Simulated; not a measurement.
**SiH₄O (singlet): correlated methods under varied settings at distance O1–H3 along a hydrogen transfer = 1.468 Å**

Aim: run SiH₄O (singlet) at one geometry under a spread of methods and options, and see what each costs and gives.

The runs use an electronic-structure code, Gaussian basis; the settings change from run to run.

8 further runs of the same task are left out: 1 for a mislabelled method, 6 that didn't finish, 1 set aside as unsound or not needed.

## (1) What is computed

The geometry derives from fragments relaxed apart (PBE0/def2-TZVP) and kept rigid, so it is no stationary point. A hydrogen atom is moved between rigid fragments.

6 atoms, charge 0, spin multiplicity 1.

Atoms are counted from 1 here; the program's logs count them from 0.

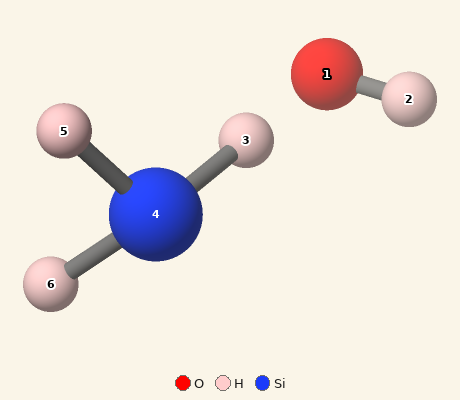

The geometry (oxygen red, hydrogen pink, silicon blue); atoms are numbered from 1 in the order of the file.

## (2) CCSDT(Q)/B on UHF/STO-3G

The input, in.yaml:

```yaml
crystal:
  periodic: [false, false, false]
  atoms:
    - {symbol: O, position_ang: [-1.998018, 0.017219, 0.000000]}
    - {symbol: H, position_ang: [-2.247327, 0.943795, 0.000000]}
    - {symbol: H, position_ang: [-0.530018, 0.017219, 0.000000]}
    - {symbol: Si, position_ang: [1.113982, 0.017219, 0.000000]}
    - {symbol: H, position_ang: [1.726163, -0.857065, 1.090012]}
    - {symbol: H, position_ang: [1.726162, -0.857065, -1.090012]}
basis:
  gaussian: {orbitals: STO-3G}
magnetization: {spin_polarized: true, initial_magnetization: 0}
correlation: {method: ccsdt_q_b, electrons: valence}
scf: {omitted_lower_state_checks: [cluster_reference]}
```

Started as:

```bash
> dft run in.yaml --threads 1 --pin off --events-out ev --progress --plain --max-ram 2393MiB
```

Output:

```text
Functional definition: HF
  name "HF"
  cite "Fock, Z. Phys. 61, 126 (1930) doi:10.1007/BF01340294"
  parent pbe
  exchange = exact_x
  correlation = 0
these checks for a lower state are left out or cut short: cluster_reference
288 factors; integrals over basis functions are off by at most 5.5e-8 eV
mean field evaluation 1: about -9831.3173 eV, gradient 2.3e1 eV
mean field evaluation 2: about -9831.3707 eV, gradient 2.3e1 eV
mean field evaluation 4: about -9836.9976 eV, gradient 2.6e0 eV
mean field evaluation 8: about -9837.1742 eV, gradient 3.4e-4 eV
mean field evaluation 16: about -9839.1363 eV, gradient 2.6e0 eV
mean field evaluation 32: about -9838.8751 eV, gradient 3.3e-4 eV
mean field evaluation 64: about -9838.8751 eV, gradient 1.7e-4 eV
mean field evaluation 96: about -9838.8750 eV, gradient 4.8e-2 eV
mean field -9839.39615519 eV, -361.5911393211 hartree, gradient 3.0e-6 eV, S^2 0.954413; 12 other end points of the search recorded, 0 dependent functions left out
6 core orbitals not correlated: weight in the atoms' cores, before any rotation towards them, 1.000 or more for the frozen orbitals, at most 0.000 for the correlated occupied ones
reference -9839.39615519 eV, -361.5911393211 hartree; 7, 7 occupied and 5, 5 virtual orbitals, 288 factors
second order -1.60522651 eV of doubles, -0.00000000 eV of singles
cycle   1  -2.13244145 eV  change   -5.3e-1 eV  update   6.6e-2
cycle   2  -2.48810333 eV  change   -3.6e-1 eV  update   3.3e-2
cycle   3  -2.52991672 eV  change   -4.2e-2 eV  update   1.5e-2
cycle   4  -2.55134157 eV  change   -2.1e-2 eV  update   1.0e-2
cycle   5  -2.56444145 eV  change   -1.3e-2 eV  update   8.5e-3
cycle   6  -2.57039984 eV  change   -6.0e-3 eV  update   7.5e-3
cycle   7  -2.57592901 eV  change   -5.5e-3 eV  update   7.1e-3
cycle   8  -2.58337437 eV  change   -7.4e-3 eV  update   6.8e-3
cycle   9  -2.59585008 eV  change   -1.2e-2 eV  update   6.7e-3
cycle  10  -2.62192334 eV  change   -2.6e-2 eV  update   6.4e-3
cycle  11  -2.67893762 eV  change   -5.7e-2 eV  update   6.0e-3
cycle  12  -2.69588128 eV  change   -1.7e-2 eV  update   5.6e-3
cycle  13  -2.72367056 eV  change   -2.8e-2 eV  update   4.3e-3
cycle  14  -2.74888738 eV  change   -2.5e-2 eV  update   4.7e-3
cycle  15  -2.74202597 eV  change    6.9e-3 eV  update   3.9e-3
cycle  16  -2.74683988 eV  change   -4.8e-3 eV  update   1.3e-3
cycle  17  -2.74497886 eV  change    1.9e-3 eV  update   8.3e-4
cycle  18  -2.74589176 eV  change   -9.1e-4 eV  update   4.1e-4
cycle  19  -2.74609602 eV  change   -2.0e-4 eV  update   3.6e-4
cycle  20  -2.74596793 eV  change    1.3e-4 eV  update   2.6e-4
cycle  21  -2.74629753 eV  change   -3.3e-4 eV  update   1.4e-4
cycle  22  -2.74641848 eV  change   -1.2e-4 eV  update   4.5e-5
cycle  23  -2.74646531 eV  change   -4.7e-5 eV  update   3.0e-5
cycle  24  -2.74648713 eV  change   -2.2e-5 eV  update   1.5e-5
cycle  25  -2.74648798 eV  change   -8.4e-7 eV  update   1.4e-5
cycle  26  -2.74649941 eV  change   -1.1e-5 eV  update   8.8e-6
cycle  27  -2.74651724 eV  change   -1.8e-5 eV  update   9.9e-6
cycle  28  -2.74654170 eV  change   -2.4e-5 eV  update   7.6e-6
cycle  29  -2.74655462 eV  change   -1.3e-5 eV  update   5.7e-6
cycle  30  -2.74656005 eV  change   -5.4e-6 eV  update   2.7e-6
cycle  31  -2.74656366 eV  change   -3.6e-6 eV  update   3.1e-6
cycle  32  -2.74656580 eV  change   -2.1e-6 eV  update   1.0e-6
cycle  33  -2.74656759 eV  change   -1.8e-6 eV  update   8.0e-7
cycle  34  -2.74656828 eV  change   -6.9e-7 eV  update   3.7e-7
cycle  35  -2.74656976 eV  change   -1.5e-6 eV  update   4.5e-7
cycle  36  -2.74657030 eV  change   -5.4e-7 eV  update   2.2e-7
perturbative correction -0.01575708 eV, -0.0005790622 hartree
Total energy: -9842.15848258 eV, -361.6926529801 hartree
Checks for a lower state left out: cluster_reference
```

Wall time 4.1 s (1 thread of Arm Neoverse V1, shared host).

From the report: ⟨S²⟩ of the determinant 0.954 (pure singlet: 0.00); correlation -2.7623 eV; T1 0.071; largest double amplitude 0.43. The determinant is far from a pure spin state, so its energy mixes those of several spin states (harmless only where they are near-degenerate, as at dissociation).

## (3) BCCD/def2-mTZVP

in.yaml, as its differences from that of step 2:

```diff
@@ -10,5 +10,6 @@
 basis:
-  gaussian: {orbitals: STO-3G}
-magnetization: {spin_polarized: true, initial_magnetization: 0}
-correlation: {method: ccsdt_q_b, electrons: valence}
-scf: {omitted_lower_state_checks: [cluster_reference]}
+  gaussian: {orbitals: def2-mTZVP}
+magnetization: {spin_polarized: false}
+hamiltonian: {xc: {name: PBE0}}
+correlation: {method: bccd, electrons: outside_noble_gas}
+accuracy: high
```

The command is unchanged.

Output:

```text
Functional definition: PBE0
  name "PBE0"
  cite "Adamo & Barone, J. Chem. Phys. 110, 6158 (1999) doi:10.1063/1.478522"
  cite "Perdew, Burke & Ernzerhof, Phys. Rev. Lett. 77, 3865 (1996) doi:10.1103/PhysRevLett.77.3865"
  parent pbe
  parameter a = 0.25
  parameter kappa = 0.804
  parameter beta = 0.06672455060314922
  exchange = (1 - a)*pbe_x(kappa = kappa, mu = beta*pi^2/3) + a*exact_x
  correlation = pbe_c(beta = beta)
1064 factors; integrals over basis functions are off by at most 6.8e-9 eV
mean field evaluation 1: about -9971.4723 eV, gradient 6.4e1 eV
mean field evaluation 2: about -9971.4697 eV, gradient 6.4e1 eV
mean field evaluation 4: about -9978.8014 eV, gradient 1.6e1 eV
mean field evaluation 8: about -9980.5125 eV, gradient 1.1e0 eV
mean field evaluation 16: about -9980.5153 eV, gradient 1.2e-4 eV
mean field evaluation 32: about -9926.2891 eV, gradient 6.1e1 eV
mean field -9980.51525558 eV, -366.7771706063 hartree, gradient 6.4e-9 eV, S^2 0.000000; 0 other end points of the search recorded, 0 dependent functions left out; unrestricted orbitals would lower it
mean field evaluation 64: about -9959.2729 eV, gradient 3.4e0 eV
unrestricted determinant -9959.49506157 eV, -366.0046927244 hartree, S^2 0.9576
6 core orbitals not correlated: weight in the atoms' cores, before any rotation towards them, 1.000 or more for the frozen orbitals, at most 0.000 for the correlated occupied ones
reference -9957.48093789 eV, -365.9306750445 hartree; 7, 7 occupied and 45, 45 virtual orbitals, 1064 factors
second order -9.44072943 eV of doubles, -0.31034905 eV of singles
cycle   1  -8.93915998 eV  change    8.0e-1 eV  update   1.8e-1
cycle   2  -9.46739917 eV  change   -5.3e-1 eV  update   1.7e-1
cycle   3  -9.69388191 eV  change   -2.3e-1 eV  update   3.7e-2
cycle   4  -9.77521003 eV  change   -8.1e-2 eV  update   1.8e-2
cycle   5  -9.77809566 eV  change   -2.9e-3 eV  update   9.0e-3
cycle   6  -9.78494476 eV  change   -6.8e-3 eV  update   5.5e-3
cycle   7  -9.78425701 eV  change    6.9e-4 eV  update   2.8e-3
cycle   8  -9.78201183 eV  change    2.2e-3 eV  update   1.3e-3
cycle   9  -9.78260799 eV  change   -6.0e-4 eV  update   4.6e-4
cycle  10  -9.78299765 eV  change   -3.9e-4 eV  update   2.4e-4
cycle  11  -9.78271982 eV  change    2.8e-4 eV  update   9.8e-5
cycle  12  -9.78286168 eV  change   -1.4e-4 eV  update   4.8e-5
cycle  13  -9.78288445 eV  change   -2.3e-5 eV  update   2.7e-5
cycle  14  -9.78285870 eV  change    2.6e-5 eV  update   8.5e-6
cycle  15  -9.78287128 eV  change   -1.3e-5 eV  update   4.6e-6
cycle  16  -9.78287403 eV  change   -2.7e-6 eV  update   2.2e-6
cycle  17  -9.78287546 eV  change   -1.4e-6 eV  update   1.2e-6
cycle  18  -9.78287644 eV  change   -9.9e-7 eV  update   5.7e-7
cycle  19  -9.78287617 eV  change    2.7e-7 eV  update   2.6e-7
cycle  20  -9.78287607 eV  change    1.0e-7 eV  update   1.3e-7
cycle  21  -9.78287605 eV  change    2.2e-8 eV  update   5.7e-8
cycle  22  -9.78287633 eV  change   -2.8e-7 eV  update   1.5e-7
cycle  23  -9.78287628 eV  change    5.3e-8 eV  update   6.5e-8
cycle  24  -9.78287636 eV  change   -8.2e-8 eV  update   2.6e-8
cycle  25  -9.78287636 eV  change   -4.0e-9 eV  update   1.2e-8
cycle  26  -9.78287637 eV  change   -6.5e-9 eV  update   4.5e-9
cycle  27  -9.78287637 eV  change   -1.4e-9 eV  update   1.6e-9
cycle  28  -9.78287637 eV  change  -7.9e-10 eV  update  5.8e-10
Total energy: -9967.26381426 eV, -366.2901891200 hartree
```

Run time: 6.5 s. Hardware: 1 thread of Arm Neoverse V1, shared host.

From the report: correlation -9.7829 eV; largest double amplitude 0.22.

## (4) BCCD on UHF/cc-pVDZ

in.yaml, as its differences from that of step 3:

```diff
@@ -10,6 +10,5 @@
 basis:
-  gaussian: {orbitals: def2-mTZVP}
-magnetization: {spin_polarized: false}
-hamiltonian: {xc: {name: PBE0}}
+  gaussian: {orbitals: cc-pVDZ}
+magnetization: {spin_polarized: true, initial_magnetization: 0}
 correlation: {method: bccd, electrons: outside_noble_gas}
-accuracy: high
+scf: {lower_state_search: light}
```

Launched as before.

Output:

```text
Functional definition: HF
  name "HF"
  cite "Fock, Z. Phys. 61, 126 (1930) doi:10.1007/BF01340294"
  parent pbe
  exchange = exact_x
  correlation = 0
484 factors; integrals over basis functions are off by at most 1.5e-3 eV
mean field evaluation 1: about -9952.2452 eV, gradient 3.1e1 eV
mean field evaluation 2: about -9952.2698 eV, gradient 3.1e1 eV
mean field evaluation 4: about -9957.0963 eV, gradient 3.0e0 eV
mean field evaluation 8: about -9957.2875 eV, gradient 2.3e-1 eV
mean field evaluation 16: about -9957.5982 eV, gradient 2.2e0 eV
mean field evaluation 32: about -9958.9089 eV, gradient 5.0e-1 eV
mean field evaluation 64: about -9956.4827 eV, gradient 1.5e1 eV
mean field evaluation 96: about -9958.3592 eV, gradient 8.7e-1 eV
mean field evaluation 128: about -9957.0760 eV, gradient 1.2e1 eV
mean field evaluation 160: about -9957.9608 eV, gradient 4.7e0 eV
mean field evaluation 192: about -9958.9450 eV, gradient 4.0e-1 eV
mean field evaluation 224: about -9956.0468 eV, gradient 2.0e-1 eV
mean field evaluation 256: about -9951.7738 eV, gradient 1.5e1 eV
mean field evaluation 288: about -9958.9574 eV, gradient 8.0e-3 eV
mean field evaluation 320: about -9954.9157 eV, gradient 8.1e0 eV
mean field evaluation 352: about -9951.4684 eV, gradient 1.8e0 eV
mean field evaluation 384: about -9946.2779 eV, gradient 2.1e1 eV
mean field evaluation 416: about -9949.9716 eV, gradient 2.9e1 eV
mean field evaluation 448: about -9953.6786 eV, gradient 3.4e-1 eV
mean field evaluation 480: about -9955.8208 eV, gradient 1.9e1 eV
mean field evaluation 512: about -9958.3202 eV, gradient 4.6e-4 eV
mean field evaluation 544: about -9958.9574 eV, gradient 7.2e-4 eV
mean field evaluation 576: about -9954.1359 eV, gradient 6.6e0 eV
mean field evaluation 608: about -9952.8338 eV, gradient 1.0e-3 eV
mean field -9958.95738003 eV, -365.9849332922 hartree, gradient 1.8e-6 eV, S^2 0.960201; 13 other end points of the search recorded, 0 dependent functions left out
determinant -9958.95738003 eV, -365.9849332922 hartree, with singles and doubles -9967.28834753 eV, -366.2910907012 hartree
determinant -9958.32017892 eV, -365.9615165836 hartree, with singles and doubles -9966.35322896 eV, -366.2567257275 hartree
determinant -9956.04665841 eV, -365.8779662457 hartree, with singles and doubles -9966.03102322 eV, -366.2448848850 hartree
6 core orbitals not correlated: weight in the atoms' cores, before any rotation towards them, 1.000 or more for the frozen orbitals, at most 0.000 for the correlated occupied ones
reference -9958.95738003 eV, -365.9849332922 hartree; 7, 7 occupied and 39, 39 virtual orbitals, 484 factors
second order -7.12582316 eV of doubles, -0.00000000 eV of singles
cycle   1  -8.32512718 eV  change    5.8e-3 eV  update   1.9e-2
cycle   2  -8.33321461 eV  change   -8.1e-3 eV  update   9.6e-3
cycle   3  -8.33276888 eV  change    4.5e-4 eV  update   8.6e-3
cycle   4  -8.33539963 eV  change   -2.6e-3 eV  update   6.8e-3
cycle   5  -8.34154306 eV  change   -6.1e-3 eV  update   4.4e-3
cycle   6  -8.34164989 eV  change   -1.1e-4 eV  update   2.7e-3
cycle   7  -8.34097109 eV  change    6.8e-4 eV  update   1.7e-3
cycle   8  -8.34157945 eV  change   -6.1e-4 eV  update   1.0e-3
cycle   9  -8.34226505 eV  change   -6.9e-4 eV  update   4.9e-4
cycle  10  -8.34212756 eV  change    1.4e-4 eV  update   2.5e-4
cycle  11  -8.34191476 eV  change    2.1e-4 eV  update   1.5e-4
cycle  12  -8.34206254 eV  change   -1.5e-4 eV  update   7.5e-5
cycle  13  -8.34215630 eV  change   -9.4e-5 eV  update   3.9e-5
cycle  14  -8.34212092 eV  change    3.5e-5 eV  update   1.8e-5
cycle  15  -8.34212977 eV  change   -8.9e-6 eV  update   9.7e-6
Total energy: -9967.29950980 eV, -366.2915009067 hartree
```

Wall time 7.5 s (1 thread of Arm Neoverse V1, shared host).

From the report: ⟨S²⟩ of the determinant 0.960 (pure singlet: 0.00); correlation -8.3421 eV; largest double amplitude 0.07. The determinant is far from a pure spin state, so its energy mixes those of several spin states (harmless only where they are near-degenerate, as at dissociation).

## (5) MRCISD+Q(14,8)/6-31G

in.yaml, as its differences from that of step 4:

```diff
@@ -10,5 +10,3 @@
 basis:
-  gaussian: {orbitals: cc-pVDZ}
-magnetization: {spin_polarized: true, initial_magnetization: 0}
-correlation: {method: bccd, electrons: outside_noble_gas}
-scf: {lower_state_search: light}
+  gaussian: {orbitals: 6-31G}
+correlation: {method: fic_mrcisd_q, electrons: outside_noble_gas, active_space: {window: {electrons: 14, orbitals: 8}}}
```

The command is unchanged.

Output:

```text
Functional definition: HF
  name "HF"
  cite "Fock, Z. Phys. 61, 126 (1930) doi:10.1007/BF01340294"
  parent pbe
  exchange = exact_x
  correlation = 0
343 factors; integrals over basis functions are off by at most 3.5e-4 eV
mean field evaluation 1: about -9950.3519 eV, gradient 4.2e1 eV
mean field evaluation 2: about -9950.3531 eV, gradient 4.2e1 eV
mean field evaluation 4: about -9954.9108 eV, gradient 3.6e0 eV
mean field evaluation 8: about -9955.0631 eV, gradient 2.7e-1 eV
mean field evaluation 16: about -9951.3299 eV, gradient 5.3e0 eV
mean field -9955.06451883 eV, -365.8418732818 hartree, gradient 1.5e-6 eV, S^2 0.000000; 1 other end points of the search recorded, 0 dependent functions left out; unrestricted orbitals would lower it
reference -9955.06451883 eV, -365.8418732818 hartree; 13, 13 occupied and 17, 17 virtual orbitals, 343 factors
state -9956.75279659 eV, -365.9039163452 hartree
contracted CI cycle   1: correlation 0.00000000 eV, 0.0000000000 hartree, residual 1.87e1 eV
contracted CI cycle   2: correlation -4.29282334 eV, -0.1577583478 hartree, residual 4.55e0 eV
contracted CI cycle   3: correlation -4.61648134 eV, -0.1696525600 hartree, residual 1.49e0 eV
contracted CI cycle   4: correlation -4.65442461 eV, -0.1710469494 hartree, residual 4.14e-1 eV
contracted CI cycle   5: correlation -4.65718626 eV, -0.1711484382 hartree, residual 1.40e-1 eV
contracted CI cycle   6: correlation -4.65749292 eV, -0.1711597079 hartree, residual 3.61e-2 eV
contracted CI cycle   7: correlation -4.65751591 eV, -0.1711605529 hartree, residual 1.03e-2 eV
contracted CI cycle   8: correlation -4.65751784 eV, -0.1711606237 hartree, residual 3.25e-3 eV
contracted CI cycle   9: correlation -4.65751802 eV, -0.1711606302 hartree, residual 9.54e-4 eV
state -9956.75279659 eV, -365.9039163452 hartree; corrected -9961.79850976 eV, -366.0893428841 hartree
Total energy: -9961.79850976 eV, -366.0893428841 hartree
```

Run time: 1.2 s. Hardware: 1 thread of Arm Neoverse V1, shared host.

From the report: 40 determinants; active occupations 2.00, 2.00, 2.00, 2.00, 2.00, 2.00, 1.61, 0.39.

## (6) MRCISD+Q(relaxed)(2,3)/STO-3G

in.yaml, as its differences from that of step 5:

```diff
@@ -10,3 +10,4 @@
 basis:
-  gaussian: {orbitals: 6-31G}
-correlation: {method: fic_mrcisd_q, electrons: outside_noble_gas, active_space: {window: {electrons: 14, orbitals: 8}}}
+  gaussian: {orbitals: STO-3G}
+correlation: {method: fic_mrcisd_q_relaxed, electrons: outside_noble_gas, active_space: {window: {electrons: 2, orbitals: 3}}}
+scf: {lower_state_search: off}
```

The command is unchanged.

Output:

```text
Functional definition: HF
  name "HF"
  cite "Fock, Z. Phys. 61, 126 (1930) doi:10.1007/BF01340294"
  parent pbe
  exchange = exact_x
  correlation = 0
these checks for a lower state are left out or cut short: stability, starts, cluster_reference, orbital_swaps, neighbouring_geometries, increment
210 factors; integrals over basis functions are off by at most 3.5e-5 eV
mean field evaluation 1: about -9831.3120 eV, gradient 3.3e1 eV
mean field evaluation 2: about -9831.3715 eV, gradient 3.3e1 eV
mean field evaluation 4: about -9836.9975 eV, gradient 3.6e0 eV
mean field evaluation 8: about -9837.1664 eV, gradient 1.4e-1 eV
mean field -9837.16665701 eV, -361.5092067742 hartree, gradient 1.1e-6 eV, S^2 0.000000; 0 other end points of the search recorded, 0 dependent functions left out
reference -9837.16665701 eV, -361.5092067742 hartree; 13, 13 occupied and 5, 5 virtual orbitals, 210 factors
state -9839.55857647 eV, -361.5971081928 hartree
contracted CI cycle   1: correlation 0.00000000 eV, 0.0000000000 hartree, residual 9.89e0 eV
contracted CI cycle   2: correlation -2.35499614 eV, -0.0865445120 hartree, residual 1.91e0 eV
contracted CI cycle   3: correlation -2.44356345 eV, -0.0897993006 hartree, residual 5.61e-1 eV
contracted CI cycle   4: correlation -2.45146121 eV, -0.0900895378 hartree, residual 2.95e-1 eV
contracted CI cycle   5: correlation -2.45371659 eV, -0.0901724213 hartree, residual 1.00e-1 eV
contracted CI cycle   6: correlation -2.45398640 eV, -0.0901823368 hartree, residual 3.25e-2 eV
contracted CI cycle   7: correlation -2.45401883 eV, -0.0901835285 hartree, residual 1.43e-2 eV
contracted CI cycle   8: correlation -2.45402452 eV, -0.0901837377 hartree, residual 5.86e-3 eV
contracted CI cycle   9: correlation -2.45402536 eV, -0.0901837684 hartree, residual 2.21e-3 eV
contracted CI cycle  10: correlation -2.45402547 eV, -0.0901837725 hartree, residual 9.61e-4 eV
state -9839.55857647 eV, -361.5971081928 hartree; corrected -9842.18222566 eV, -361.6935255224 hartree
Total energy: -9842.18222566 eV, -361.6935255224 hartree
Checks for a lower state left out: stability, starts, cluster_reference, orbital_swaps, neighbouring_geometries, increment
```

Run time: 0.39 s. Hardware: 1 thread of Arm Neoverse V1, shared host.

From the report: 5 determinants; active occupations 1.52, 0.48, 0.00.

(Part 1 of 2 ends here.)
